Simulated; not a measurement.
## MgH2 (Pbcn): V_H, q = +1

How does the lattice of MgH2 (Pbcn) respond to V_H at charge +1, and which states lie at the filling edge? The model is a cell of 96 host atoms with 1 H taken out.

Main program and level: unnamed code; plane-wave PAW DFT, r2SCAN; relaxation and single points of a defect supercell at fixed charge in a uniform background.

## 1. Starting point

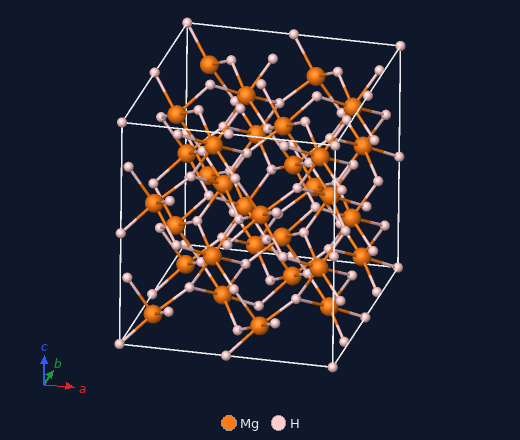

The starting structure, seen slightly off an axis (magnesium orange, hydrogen pink). Bonds to atoms that aren't drawn are left out. Some periodic images of atoms are drawn too.

The cell holds 95 atoms: 32 Mg and 63 H. Cell: a = 8.956 Å, b = 10.803 Å, c = 9.804 Å, α = 90.0°, β = 90.0°, γ = 90.0°. It derives from MgH2 (space group Pbcn). Nearest the centre at fractional (0.636, 0.445, 0.540): Mg62 at 1.91 Å, Mg49 at 1.94 Å, Mg86 at 1.99 Å, H80 at 2.49 Å, H65 at 2.63 Å, H93 at 2.71 Å, H69 at 2.71 Å, H83 at 2.72 Å. The cell carries charge +1.

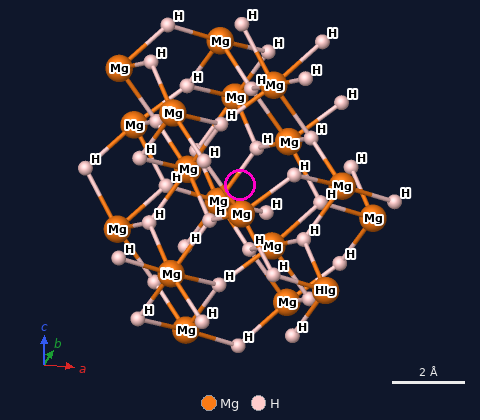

The atoms within 5 Å of the centre. A ring marks the centre wherever it is empty.

The host's dielectric constants go in as inputs: (4.21, 4.31, 4.31) for the electrons alone, (11.71, 11.32, 11.39) with the ions, computed on the host (DFPT, PBEsol).

The cell's shortest repeat is 9.0 Å.

## 2. Relaxation, r2SCAN

Each atom starts 0.03 Å or so off its site in a random direction. Forces are taken at the zone centre alone. The cell holds 1 electron fewer than the neutral one, with a uniform background that keeps it neutral on the whole.

Contents of qp1.relax/input.yaml:

```yaml
crystal:
  lattice:
    - [4.47819636, 0.0, 0.0]
    - [0.0, 5.4013991, 0.0]
    - [0.0, 0.0, 4.90197395]
  atoms:
    - { symbol: Mg, position: [0.5, 0.83404754, 0.75] }
    - { symbol: Mg, position: [0.0, 0.66595246, 0.25] }
    - { symbol: Mg, position: [0.5, 0.16595246, 0.25] }
    - { symbol: Mg, position: [0.0, 0.33404754, 0.75] }
    - { symbol: H, position: [0.72799435, 0.89007645, 0.41977798] }
    - { symbol: H, position: [0.22799435, 0.60992355, 0.58022202] }
    - { symbol: H, position: [0.77200565, 0.60992355, 0.91977798] }
    - { symbol: H, position: [0.27200565, 0.89007645, 0.08022202] }
    - { symbol: H, position: [0.72799435, 0.10992355, 0.91977798] }
    - { symbol: H, position: [0.22799435, 0.39007645, 0.08022202] }
    - { symbol: H, position: [0.77200565, 0.39007645, 0.41977798] }
    - { symbol: H, position: [0.27200565, 0.10992355, 0.58022202] }
  supercell: [2, 2, 2]
  defects: [{ vacancy: 67 }]
total_charge: 1
basis:
  ecutwfc: 500
  xc_grid: 2
hamiltonian:
  xc: r2scan
kpoints:
  mp_grid: { grid: [1, 1, 1] }
scf:
  occupations: { method: fixed }
  max_iter: 100
output:
  forces: true
  charged_corrections:
    epsilon: [4.21, 4.31, 4.31]
    static_epsilon: [11.71, 11.32, 11.39]
relax:
  f_tol: 0.02
  max_steps: 80
  random_displacement: { amplitude: 0.03, seed: 8777 }
checkpoint:
  write: "../qp1.relax.run"
  compress: false
  write_wavefunctions: true
  write_every: 100000
```

The run is started by

```
$ dft run input.yaml --threads 4 --pin off --max-ram 6594MiB --backend cpu --events-out ev --progress --plain --runs-dir out
```

Numbers of over 12 decimals in the logs are rounded to 6 here.

What it wrote:

```text
[... repeated set-up lines and file paths are left out, and long positions are rounded to six places ...]
Engine: dft, aarch64-unknown-linux-gnu
Pseudopotentials: kind: paw
Pseudopotential: Mg, paw, valence charge 10, recommended cutoff 500 eV (meta_gga), Mg.paw
Pseudopotential: H, paw, valence charge 1, recommended cutoff 500 eV (meta_gga), H.paw
Functional definition: r2SCAN
  parameter k0 = 0.174
  parameter k1 = 0.065
  parameter a1 = 4.9479
  exchange = r2scan_x(k0 = k0, k1 = k1, a1 = a1)
  correlation = r2scan_c
Crystal: 95 atoms, lattice volume = 948.572 Å³
Basis set: ecut = 500 eV, 24133 PW (Γ), exchange–correlation on 144×160×144 points (8 copies of the dense FFT grid, shifted against one another)
Bands: 286, of which v1, the nominal top of the filled ones, is band 191 counted from 1 (190 counted from 0)
Symmetry: 1 space group operations
k-points: 1
Non-local potential: Mg, projectors of the file, l = 0: 3, l = 1: 2, l = 2: 1
Non-local potential: H, projectors of the file, l = 0: 2, l = 1: 1
PAW form: soft (Blöchl's): semilocal exchange-correlation on the pseudo side does not see the compensation charge
PAW frozen core: Mg, regenerated for the run's functional (the file was generated under x = pbe(κ = 0.804, μ = 0.219515), c = pbe(β = 0.066725))
PAW one-centre angular grid: Mg, 302 points (default); XC on 224 Gauss nodes
PAW one-centre angular grid: H, 302 points (default); XC on 160 Gauss nodes
Initial density: superposition of atomic densities (neutral atoms scaled as one to the charged cell's electrons: chi_scale 0, normalization atom), corrected by the library's trained network
Initial wavefunctions: pseudopotential atomic-orbital guess
Functional: x = r2scan, c = r2scan; τ floored in thin density (d = 2e-4 eV/Å³)
SCF iter   1: F=—  HF=-62675.556498 eV  |F-HF|=—  |Δ(HF+E_count)|=         —  Δρ=1.28e-2  dr2=1.45e0  dr2_τ=1.39e-1  ethr=1.77e-3  ⟨swp⟩=4.0  Hψ=797  notcnv=0  defer=90
preconditioner: auto → Resta (q_TF=auto, 2.345 Å⁻¹)  ε∞=2.3  [insulator: Δε(μ)=2.579 eV  Ē_g=11.707 eV  n_scr=208 (ndim 8)  ℏωp=13.5 eV  f_vac=0.000  ε∞_Penn≈2.3]
SCF iter   2: F=—  HF=-62675.786367 eV  |F-HF|=—  |Δ(HF+E_count)|=   2.30e-1  Δρ=5.85e-3  dr2=3.35e-1  dr2_τ=4.48e-3  ethr=3.79e-4  ⟨swp⟩=3.0  Hψ=494  notcnv=0  defer=92
SCF iter   3: F=—  HF=-62675.795747 eV  |F-HF|=—  |Δ(HF+E_count)|=   9.38e-3  Δρ=1.18e-3  dr2=1.84e-2  dr2_τ=2.95e-4  ethr=8.78e-5  ⟨swp⟩=4.0  Hψ=364  notcnv=0  defer=93
SCF iter   4: F=—  HF=-62675.806627 eV  |F-HF|=—  |Δ(HF+E_count)|=   1.09e-2  Δρ=2.90e-4  dr2=1.39e-3  dr2_τ=1.60e-5  ethr=4.83e-6  ⟨swp⟩=3.0  Hψ=363  notcnv=0  defer=93
SCF iter   5: F=—  HF=-62675.807954 eV  |F-HF|=—  |Δ(HF+E_count)|=   1.33e-3  Δρ=4.59e-5  dr2=2.99e-5  dr2_τ=7.26e-7  ethr=3.65e-7  ⟨swp⟩=2.0  Hψ=447  notcnv=0  defer=93
SCF iter   6: F=-62675.807985 eV  HF=-62675.807983 eV  |F-HF|=1.81e-6  |Δ(HF+E_count)|=   2.89e-5  Δρ=1.40e-5  dr2=1.98e-6  dr2_τ=2.58e-8  ethr=2.62e-9  ⟨swp⟩=4.0  Hψ=736  notcnv=0
SCF 1 converged in 6 iterations: F = -62675.807985 eV  dr2 = 1.98e-6
  greatest PAW one-centre occupation: 1.000 electrons in one spin orbital (limit 2), on the Mg atom at site 39 (counted from 0), in its partial waves of l = 0
relax step   1: F+E_penalty+E_count = -62675.80798458 eV  Δ(F+E_penalty+E_count) = +0.000e0 eV  max|allowed force component| = 1.403e0 eV/Å  Δτ_max = 0.0000 Å  (6 SCF iters, dr2 threshold 1.00e-5 eV, accepted)
[... the SCF cycles and remarks between the steps are left out from here to the last step ...]
relax step   2: F+E_penalty+E_count = -62676.78082740 eV  Δ(F+E_penalty+E_count) = -9.728e-1 eV  max|allowed force component| = 3.201e-1 eV/Å  Δτ_max = 0.1949 Å  (5 SCF iters, dr2 threshold 1.00e-4 eV, accepted)
relax step   3: F+E_penalty+E_count = -62677.02692729 eV  Δ(F+E_penalty+E_count) = -2.461e-1 eV  max|allowed force component| = 6.058e-2 eV/Å  Δτ_max = 0.1806 Å  (6 SCF iters, dr2 threshold 6.41e-6 eV, accepted)
SCF iter   1: F=—  HF=-62677.028188 eV  |F-HF|=—  |Δ(HF+E_count)|=         —  Δρ=1.15e-3  dr2=9.84e-3  dr2_τ=5.17e-3  ethr=2.00e-5  ⟨swp⟩=6.0  Hψ=468  notcnv=0  defer=93
SCF iter   2: F=—  HF=-62677.032524 eV  |F-HF|=—  |Δ(HF+E_count)|=   4.34e-3  Δρ=6.42e-4  dr2=3.15e-3  dr2_τ=3.42e-5  ethr=2.57e-6  ⟨swp⟩=2.0  Hψ=487  notcnv=0  defer=93
SCF iter   3: F=—  HF=-62677.032205 eV  |F-HF|=—  |Δ(HF+E_count)|=   3.19e-4  Δρ=4.18e-5  dr2=1.51e-5  dr2_τ=1.17e-6  ethr=8.24e-7  ⟨swp⟩=2.0  Hψ=259  notcnv=0  defer=91
SCF iter   4: F=—  HF=-62677.032509 eV  |F-HF|=—  |Δ(HF+E_count)|=   3.04e-4  Δρ=1.41e-5  dr2=2.01e-6  dr2_τ=4.18e-8  ethr=3.96e-9  ⟨swp⟩=2.0  Hψ=385  notcnv=0  defer=91
SCF iter   5: F=—  HF=-62677.032511 eV  |F-HF|=—  |Δ(HF+E_count)|=   1.90e-6  Δρ=4.65e-6  dr2=2.54e-7  dr2_τ=3.22e-9  ethr=5.27e-10  ⟨swp⟩=2.0  Hψ=258  notcnv=0  defer=91
SCF iter   6: F=-62677.032511 eV  HF=-62677.032511 eV  |F-HF|=3.86e-9  |Δ(HF+E_count)|=   1.96e-7  Δρ=8.14e-7  dr2=7.29e-9  dr2_τ=1.12e-10  ethr=2.62e-11  ⟨swp⟩=4.0  Hψ=673  notcnv=0
SCF 4 converged in 6 iterations: F = -62677.032511 eV  dr2 = 7.29e-9
relax step   4: F+E_penalty+E_count = -62677.03251144 eV  Δ(F+E_penalty+E_count) = -5.584e-3 eV  max|allowed force component| = 7.037e-3 eV/Å  Δτ_max = 0.0350 Å  (6 SCF iters, accepted)
NSCF: frozen V_eff on 1 k-points
the band table was solved once a step of the walk had ended and its energy, with any forces and stress, was formed, with the checks that follow a solve (1349 applications of the Hamiltonian). They found nothing against the state; [...]
iter 1 solved again at ethr=1.91e-12 eV; its pass at ethr=3.10e-3 eV (dr2=7.30e-9 eV) is discarded
SCF iter   1: F=—  HF=-62677.032511 eV  |F-HF|=—  |Δ(HF+E_count)|=         —  Δρ=8.13e-7  dr2=7.28e-9  dr2_τ=1.12e-10  ethr=1.91e-12  ⟨swp⟩=2.0  Hψ=795  notcnv=0
SCF iter   2: F=-62677.032511 eV  HF=-62677.032511 eV  |F-HF|=2.23e-9  |Δ(HF+E_count)|=   2.60e-9  Δρ=4.91e-7  dr2=2.85e-9  dr2_τ=3.28e-11  ethr=1.91e-12  ⟨swp⟩=2.0  Hψ=481  notcnv=0
SCF 5 converged in 2 iterations: F = -62677.032511 eV  dr2 = 2.85e-9
NSCF: frozen V_eff on 1 k-points
the band table was solved once a step of the walk had ended and its energy, with any forces and stress, was formed, with the checks that follow a solve (853 applications of the Hamiltonian). They found nothing against the state; [...]
SCF converged after 2 iterations
Free energy (F): -62677.032511 eV
Harris-Foulkes:  -62677.032511 eV  (|F-HF|=2.23e-9)
Internal energy: -62677.032511 eV  (E = F + TS)
E sigma→0 (E₀):  -62677.032511 eV
Fermi energy:    1.930927 eV
--- Per-component energies (eV) ---
  E_band       = -12418.450804
  E_kinetic    = 3317.590255
  E_local      = -54866.759679  (includes V_loc(G=0)·N_el)
  E_nonlocal   = 3147.294155
  E_hartree    = 19687.785944
  E_xc         = -1462.027805
  E_vxc        = -2076.396527  (∫ρ·V_xc dr)
  E_paw        = -9512.841697  (= ΣΔE_a)
  E_vpaw       = -1428.567452  (= ΣTr[D̂ρ^β])
  E_aug_tail   = -0.029123  (compensation charges beyond the density's cutoff)
  E_vtau       = 112.845971  (kinetic-family band-sum trace: ∫τ·v_τ [+ j·A + Jᵃ·Aᵃ] dr)
  E_ewald      = -22987.205901
  E_core_change = -0.838661  (= ΣΔE_core)
  E_smearing   = -0.000000  (= −TS)
  E_closure    = -0.000000  (closes the sum)
  E_deformation_potential = 10.280187  (in the stress; not in F)
  Σ components = -62677.032511   (vs F -62677.032511, Δ=0.00e0)
--- Forces (eV/Å), atoms counted from 1 ---
  atom   1  Mg     0.00127918    -0.00258670    -0.00177104
  atom   2  Mg    -0.00299031    -0.00222515     0.00229023
  [... 4 atoms left out ...]
  atom   7  H      0.00236156     0.00318151     0.00380253
  [... 41 atoms left out ...]
  atom  49  Mg    -0.00018277    -0.00603122    -0.00653963
  [... 12 atoms left out ...]
  atom  62  Mg     0.00106325    -0.00152872    -0.00076396
  [... 2 atoms left out ...]
  atom  65  H     -0.00040768    -0.00151740    -0.00330129
  [... 3 atoms left out ...]
  atom  69  H     -0.00110959    -0.00249545     0.00186867
  [... 10 atoms left out ...]
  atom  80  H      0.00302987    -0.00152302     0.00069463
  [... 2 atoms left out ...]
  atom  83  H     -0.00137931    -0.00076573    -0.00131820
  [... 2 atoms left out ...]
  atom  86  Mg    -0.00223335     0.00479521     0.00703992
  [... 6 atoms left out ...]
  atom  93  H     -0.00204635    -0.00189281     0.00109219
  [... 1 atom left out ...]
  atom  95  H      0.00122885     0.00096665    -0.00004412
  max |Σ_I F_I| component: 6.91e-4 eV/Å
--- Charged-cell corrections in eV (Makov–Payne, q = +1.000 e, ε = [11.710, 11.320, 11.390]) ---
  F (periodic)     = -62677.032511  (uncorrected; the corrections below are reported, never added to it)
  E_corr1          = +0.179287  (monopole, q²α_M/2ε̄L, of the cell on which ε is isotropic)
  F Makov-Payne    = -62676.853224  (F + E_corr1; no measured alignment; for a localised charge, not one spread in a band: unchecked)
  no potential alignment in this run, which stands beside a crystal: run the host's input off dft write-host-input, and read the two finished runs by dft place-levels (neither reads a slab, a wire or a sheet, whose cell leaves a vacuum)
--- Band table (eV) ---
  k-point 0: bands = ["-74.8315", "-74.7910", "-74.7806", "-74.5353", [... 278 left out ...] "14.0695", "14.0857", "14.1359", "14.2045"]
--- Relaxed structure (4 steps of the walk, 4 accepted, 0 SCFs on fresh bases) ---
  F+E_penalty+E_count = -62677.03251144 eV   max|allowed force component| = 7.037e-3 eV/Å
  atoms:
    - { symbol: Mg, position: [0.249432, 0.417923, 0.374244] }
    - { symbol: Mg, position: [0.005080, 0.330476, 0.119411] }
    [... 4 atoms left out ...]
    - { symbol: H, position: [0.386866, 0.307527, 0.461678] }
    [... 41 atoms left out ...]
    - { symbol: Mg, position: [0.770575, 0.413886, 0.351196] }
    [... 12 atoms left out ...]
    - { symbol: Mg, position: [0.473509, 0.313476, 0.637207] }
    [... 2 atoms left out ...]
    - { symbol: H, position: [0.847714, 0.442271, 0.695239] }
    [... 3 atoms left out ...]
    - { symbol: H, position: [0.612050, 0.202015, 0.544809] }
    [... 10 atoms left out ...]
    - { symbol: H, position: [0.852959, 0.551002, 0.461368] }
    [... 2 atoms left out ...]
    - { symbol: H, position: [0.641777, 0.552052, 0.288584] }
    [... 2 atoms left out ...]
    - { symbol: Mg, position: [0.762533, 0.602251, 0.633161] }
    [... 6 atoms left out ...]
    - { symbol: H, position: [0.611404, 0.688119, 0.541833] }
    [... 1 atom left out ...]
    - { symbol: H, position: [0.633363, 0.555310, 0.782529] }
```

Elapsed: 58 s, on 4 threads of Arm Neoverse V1, shared host; peak memory 1.5 GiB.

Step by step:

```
step  energy less that of the first step (eV)  largest force component (eV/Å)
   1                                   0.0000                          1.4032
   2                                  -0.9728                          0.3201
   3                                  -1.2189                          0.0606
   4                                  -1.2245                          0.0070
```

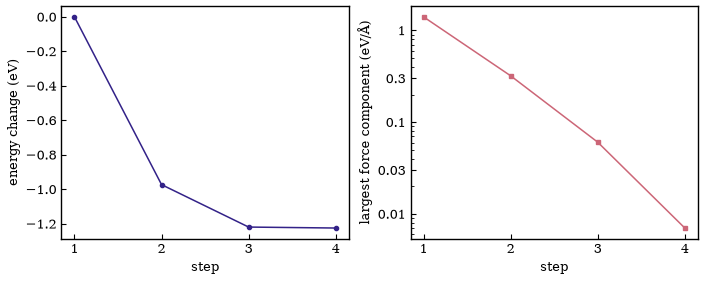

Energy and largest force along the relaxation.

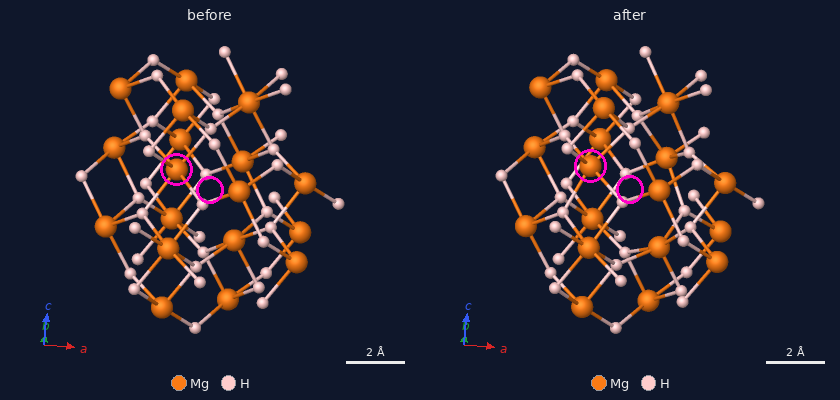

Before and after: the atoms that start within 5 Å of the centre. Mg62, which moves most, is ringed if it is among them. A ring with no atom in it marks the empty centre.

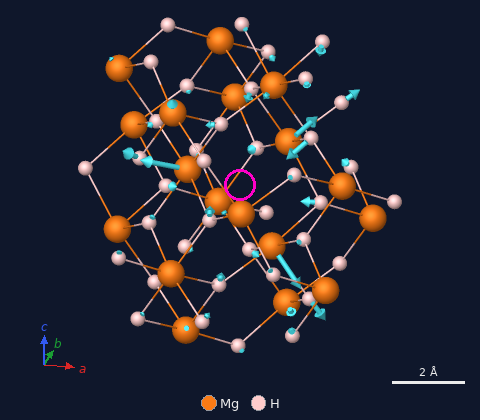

Displacements in the relaxation from the typed sites near the centre, exaggerated; the longest in the cell stands for 0.34 Å. A ring marks the centre wherever it is empty.

The atoms that moved most (Å, from the sites as typed, ahead of the random displacement):

```
atom      dx      dy      dz  length
Mg62  -0.237  -0.211   0.118   0.339
Mg49   0.184  -0.035  -0.235   0.301
Mg86   0.112   0.207   0.079   0.249
 H65  -0.146  -0.031  -0.145   0.208
 H53   0.089   0.048  -0.147   0.178
 H23  -0.071  -0.130   0.091   0.174
 H94   0.087   0.067   0.061   0.125
 H80  -0.099  -0.044   0.013   0.109
```

The largest force component ends at 0.0070 eV/Å, within the tolerance of 0.02 eV/Å. The energy fell by 1.22 eV, counted from the randomly displaced start.

Neighbours of the ideal centre at the end:

```
atom  distance (Å)
Mg49         2.235
Mg86         2.236
Mg62         2.246
 H80         2.384
 H65         2.431
 H69         2.634
 H93         2.635
 H95         2.659
```

(Part 1 of 2 ends here.)

[Logs are printed without paths, hosts, clocks, repeated set-up lines and the standing remarks that a program may print on its own settings, such as how far it seeks lower states.]

[Hosts, paths, dates, database ids (printed as entryN), source tags and the programs' standing remarks are cut or masked in the printed files.]

[A defect's name tells the site on which it was built; relaxed atoms can leave that site.]

[For some hosts the program warned that the k-mesh of the response run may be too coarse for force constants and the static dielectric constant; such warnings are not shown here.]
